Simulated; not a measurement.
## Cu₃Au: single-point calculation

- system: Cu₃Au (Pm-3m, 4 atoms in the cell)
- method: DFT PBEsol, scalar-relativistic, plane waves, PAW, no spin polarisation

The structure derives from an entry of the Crystallography Open Database. It belongs to a series of runs on one base structure; here: volume 12.764 Å³/atom. Figures and captions count atoms from 1; the log counts them from 0 in places.

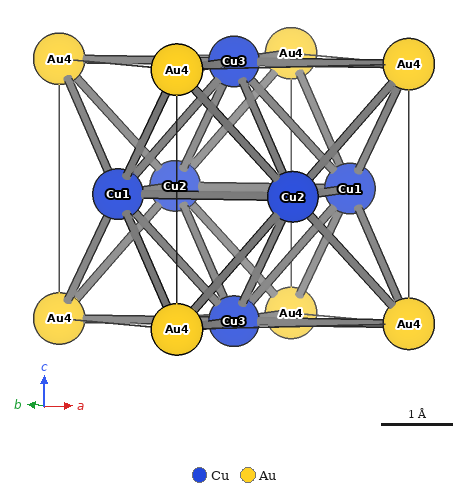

Fig. 1: The structure (ball-and-stick view of the cell of the calculation, seen at an oblique angle; atoms are numbered from 1 in the order of the input). Near neighbours in the crystal (not all of them lie inside the picture): Cu has 4 Au at 2.62 Å and 8 Cu at 2.62 Å; Au has 12 Cu at 2.62 Å.

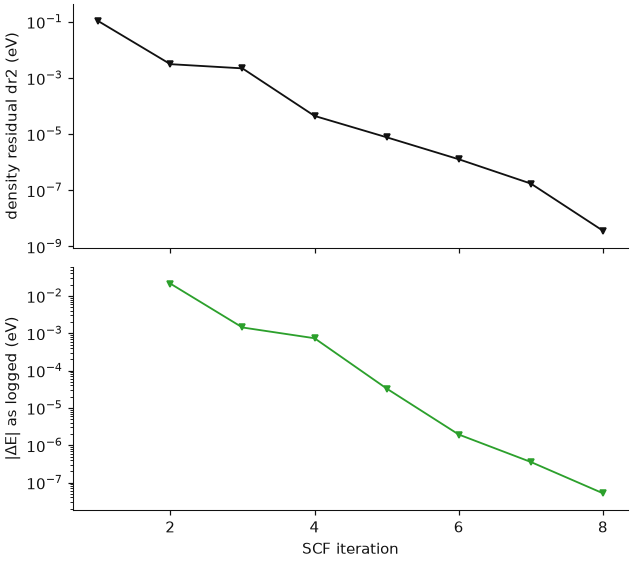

Fig. 2: Convergence of the self-consistent field: density residual dr2 and size of the energy change against the SCF iteration. The residual falls at every step.

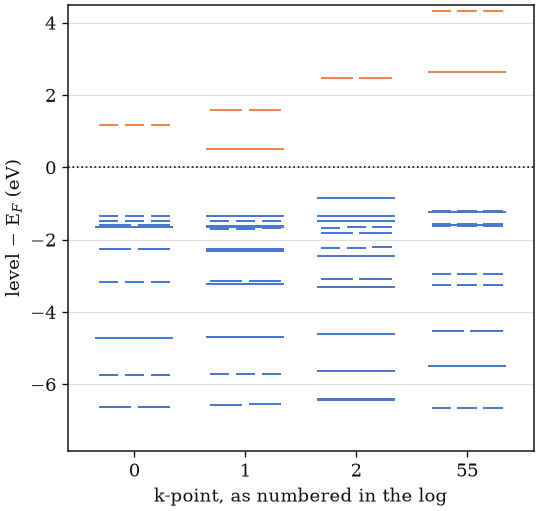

Fig. 3: Kohn–Sham levels near the Fermi level (dotted) at the few k-points that the log prints; levels within 0.02 eV of each other stand side by side. The system is metallic on the full mesh.

The input and output of the run follow.

**The input**
```yaml
crystal:
  lattice:
    - [3.7097804139, 0.0, 0.0]
    - [0.0, 3.7097804139, 0.0]
    - [0.0, 0.0, 3.7097804139]
  atoms:
    - { symbol: Cu, position: [0.0, 0.5, 0.5] }
    - { symbol: Cu, position: [0.5, 0.0, 0.5] }
    - { symbol: Cu, position: [0.5, 0.5, 0.0] }
    - { symbol: Au, position: [0.0, 0.0, 0.0] }
basis:
  ecutwfc: 420
  ecutrho_ratio: 4
kpoints:
  mp_grid: { grid: [10, 10, 10] }
hamiltonian:
  xc: pbesol
scf:
  occupations: { method: gaussian, width: 0.05 }
output:
  forces: true
  stress: true
  eigenvalues: true
```

Command:
```bash
dft run input.yaml --threads 4 --pin off --max-ram 7168MiB --backend cpu --events-out ev --progress --plain --runs-dir out
```

**Log**
```
Engine: dft, x86_64-unknown-linux-gnu
Pseudopotentials: kind: paw
Pseudopotential: Cu, paw, valence charge 19, recommended cutoff 420 eV (normal), Cu.paw
Pseudopotential: Au, paw, valence charge 19, recommended cutoff 420 eV (normal), Au.paw
Functional definition: PBEsol
  exchange = pbesol_x
  correlation = pbesol_c
Crystal: 4 atoms, lattice volume = 51.056 Å³
Basis set: ecut = 420 eV, 1021 PW (Γ), exchange–correlation on 50×50×50 points (8 copies of the dense FFT grid, shifted against one another)
Bands: 46, of which v1, the nominal top of the filled ones, is band 38 counted from 1 (37 counted from 0)
Symmetry: 48 space group operations
Space group: Pm-3m (ITA 221), of the structure as read, at distance tolerance 3.7e-5 Å
k-points: 56 of 1000
Non-local potential: Cu, projectors of the file, l = 0: 3, l = 1: 2, l = 2: 3, l = 3: 1
Non-local potential: Au, projectors of the file, l = 0: 3, l = 1: 2, l = 2: 2, l = 3: 1
PAW form: soft (Blöchl's): semilocal exchange-correlation on the pseudo side does not see the compensation charge
PAW frozen core: Cu, regenerated for the run's functional, and the local potential with it (the file was generated under x = pbe(κ = 0.804, μ = 0.2195149727645171), c = pbe(β = 0.06672455060314922))
PAW frozen core: Au, regenerated for the run's functional, and the local potential with it (the file was generated under x = pbe(κ = 0.804, μ = 0.2195149727645171), c = pbe(β = 0.06672455060314922))
PAW one-centre angular grid: Cu, 590 points (default); XC on 64 Gauss nodes
PAW one-centre angular grid: Au, 590 points (default); XC on 64 Gauss nodes
Initial density: superposition of atomic densities (neutral atoms: chi_scale 0, normalization atom), corrected by the library's trained network
Initial wavefunctions: pseudopotential atomic-orbital guess
Functional: x = pbesol(κ = 0.804, μ = 0.12345679012345678), c = pbesol(β = 0.046)
SCF iter   1: F=—  HF=-32773.612341 eV  |F-HF|=—  |Δ(HF+E_count)|=         —  Δρ=1.94e-2  dr2=1.07e-1  ethr=1.77e-3  ⟨swp⟩=5.9  Hψ=8593  notcnv=0  defer=25
preconditioner: auto → Kerker (q_TF=auto, 2.915 Å⁻¹)  [metal: Δε(μ)=0.019 eV  Ē_g=10.688 eV  σ=0.050 eV  W_gap=0.20  n_scr=18 (ndim 8)  ℏωp=34.5 eV  f_vac=0.000  D(μ)=2.07/eV (n_scr^D=18)]
SCF iter   2: F=—  HF=-32773.590951 eV  |F-HF|=—  |Δ(HF+E_count)|=   2.14e-2  Δρ=2.74e-3  dr2=3.12e-3  ethr=1.40e-4  ⟨swp⟩=2.0  Hψ=4175  notcnv=0  defer=150
SCF iter   3: F=—  HF=-32773.589520 eV  |F-HF|=—  |Δ(HF+E_count)|=   1.43e-3  Δρ=2.40e-3  dr2=2.21e-3  ethr=4.10e-6  ⟨swp⟩=2.4  Hψ=4033  notcnv=0  defer=150
SCF iter   4: F=—  HF=-32773.588784 eV  |F-HF|=—  |Δ(HF+E_count)|=   7.36e-4  Δρ=3.10e-4  dr2=4.47e-5  ethr=2.91e-6  ⟨swp⟩=2.0  Hψ=3161  notcnv=0  defer=150
SCF iter   5: F=—  HF=-32773.588818 eV  |F-HF|=—  |Δ(HF+E_count)|=   3.31e-5  Δρ=1.10e-4  dr2=7.76e-6  ethr=5.88e-8  ⟨swp⟩=2.0  Hψ=3769  notcnv=0  defer=150
SCF iter   6: F=—  HF=-32773.588816 eV  |F-HF|=—  |Δ(HF+E_count)|=   1.94e-6  Δρ=3.79e-5  dr2=1.28e-6  ethr=1.02e-8  ⟨swp⟩=2.4  Hψ=4145  notcnv=0  defer=150
SCF iter   7: F=—  HF=-32773.588815 eV  |F-HF|=—  |Δ(HF+E_count)|=   3.57e-7  Δρ=1.21e-5  dr2=1.74e-7  ethr=1.68e-9  ⟨swp⟩=2.1  Hψ=3503  notcnv=0  defer=150
SCF iter   8: F=-32773.588815 eV  HF=-32773.588815 eV  |F-HF|=2.62e-9  |Δ(HF+E_count)|=   5.18e-8  Δρ=2.85e-6  dr2=3.64e-9  ethr=1.32e-10  ⟨swp⟩=8.1  Hψ=10108  notcnv=0
SCF 1 converged in 8 iterations: F = -32773.588815 eV  dr2 = 3.64e-9
  greatest PAW one-centre occupation: 1.001 electrons in one spin orbital (limit 2), on the Au atom at site 3 (counted from 0), in its partial waves of l = 0
SCF converged after 8 iterations
Free energy (F): -32773.588815 eV
Harris-Foulkes:  -32773.588815 eV  (|F-HF|=2.62e-9)
Internal energy: -32773.585737 eV  (E = F + TS)
E sigma→0 (E₀):  -32773.587276 eV
Entropy (-TS):   -0.003079 eV (-0.770 meV/atom)
Fermi energy:    18.569949 eV
--- Per-component energies (eV) ---
  E_band       = -1225.094176
  E_kinetic    = 1506.180674
  E_local      = -13844.452261  (includes V_loc(G=0)·N_el)
  E_nonlocal   = 1257.070696
  E_hartree    = 6099.405159
  E_xc         = -494.530533
  E_vxc        = -621.959621  (∫ρ·V_xc dr)
  E_paw        = -14449.256507  (= ΣΔE_a)
  E_vpaw       = -1720.747664  (= ΣTr[D̂ρ^β])
  E_aug_tail   = 0.002075  (compensation charges beyond the density's cutoff)
  E_ewald      = -12848.933126
  E_core_change = 0.928086  (= ΣΔE_core)
  E_smearing   = -0.003079  (= −TS)
  E_closure    = -0.000000  (closes the sum)
  Σ components = -32773.588815   (vs F -32773.588815, Δ=0.00e0)
--- Forces (eV/Å), atoms counted from 1 ---
  atom   1  Cu     0.00000000     0.00000000     0.00000000
  atom   2  Cu     0.00000000    -0.00000000     0.00000000
  atom   3  Cu     0.00000000    -0.00000000    -0.00000000
  atom   4  Au    -0.00000000     0.00000000     0.00000000
  max |Σ_I F_I| component: 3.76e-28 eV/Å
--- Stress (GPa, compression-positive) ---
        0.233643      -0.000000       0.000000
       -0.000000       0.233643       0.000000
        0.000000       0.000000       0.233643
  P = ⅓ Tr σ = 0.2336 GPa (2.336 kbar)
--- Band table (eV; the first three rows and the last of 56) ---
  k-point 0: bands = ["-93.5785", "-93.5690", "-93.5690", "-87.5912", "-51.1320", "-51.1320", "-51.1320", "-51.1035", "-51.1035", "-51.1035", "-51.0753", "-51.0753", "-51.0753", "-38.9667", "-38.9667", "-38.9667", "8.6060", "11.9499", "11.9499", "12.8227", "12.8227", "12.8227", "13.8558", "15.3861", "15.3861", "15.3861", "16.3017", "16.3017", "16.9178", "16.9735", "16.9735", "17.0735", "17.0735", "17.0735", "17.2319", "17.2319", "17.2319", "19.7411", "19.7411", "19.7411", "24.7818", "26.3488", "26.3488", "29.6558", "29.6558", "29.6558"]
  k-point 1: bands = ["-93.5783", "-93.5692", "-93.5689", "-87.5912", "-51.1312", "-51.1312", "-51.1307", "-51.1036", "-51.1036", "-51.1035", "-51.0767", "-51.0759", "-51.0759", "-38.9672", "-38.9667", "-38.9667", "8.7298", "11.9976", "12.0110", "12.8490", "12.8539", "12.8539", "13.8863", "15.3513", "15.4111", "15.4111", "16.2584", "16.3170", "16.8740", "16.8740", "16.8810", "16.9181", "16.9436", "17.0736", "17.0881", "17.0881", "17.2316", "19.0624", "20.1419", "20.1419", "25.0858", "26.2987", "26.9510", "29.4689", "29.5762", "29.5762"]
  k-point 2: bands = ["-93.5777", "-93.5697", "-93.5689", "-87.5911", "-51.1291", "-51.1291", "-51.1270", "-51.1042", "-51.1042", "-51.1036", "-51.0804", "-51.0774", "-51.0774", "-38.9685", "-38.9668", "-38.9668", "9.0926", "12.1284", "12.1657", "12.9215", "12.9434", "12.9434", "13.9695", "15.2566", "15.4784", "15.4784", "16.1260", "16.3429", "16.3429", "16.3612", "16.7513", "16.7608", "16.8876", "16.9063", "16.9063", "17.0738", "17.2309", "17.7218", "21.0515", "21.0515", "25.3909", "26.1593", "28.6028", "28.9176", "28.9176", "29.0693"]
  k-point 55: bands = ["-93.5721", "-93.5721", "-93.5721", "-87.5910", "-51.1420", "-51.1309", "-51.1309", "-51.1309", "-51.0844", "-51.0844", "-51.0844", "-51.0737", "-51.0737", "-38.9702", "-38.9702", "-38.9702", "11.9002", "11.9002", "11.9002", "13.0595", "14.0429", "14.0429", "15.3156", "15.3156", "15.3156", "15.6055", "15.6055", "15.6055", "16.9387", "16.9387", "16.9387", "16.9625", "16.9625", "17.0083", "17.0083", "17.0083", "17.3420", "17.3704", "17.3704", "17.3704", "21.2067", "22.8845", "22.8845", "22.8845", "36.8558", "36.8558"]
```

**Key numbers**

| quantity | value |
| --- | --- |
| outcome | converged |
| space group (tolerance 0.01 Å) | Pm-3m (221) |
| electrons treated | 76 |
| free energy | −32773.5888 eV |
| Fermi energy | 18.570 eV |
| gap on the k-point mesh | none (metallic) |
| pressure | 0.23 GPa |
| largest force (length of the vector) | under 0.001 eV/Å |
| hardware | 4 threads of Intel Xeon @ 2.50GHz (Skylake/Cascade Lake), 189 GiB of memory available, shared host |
| wall time | 6.2 s (CPU time 13 s) |
| peak memory | 0.45 GiB |

Spin–orbit coupling is left out, which matters for Au.
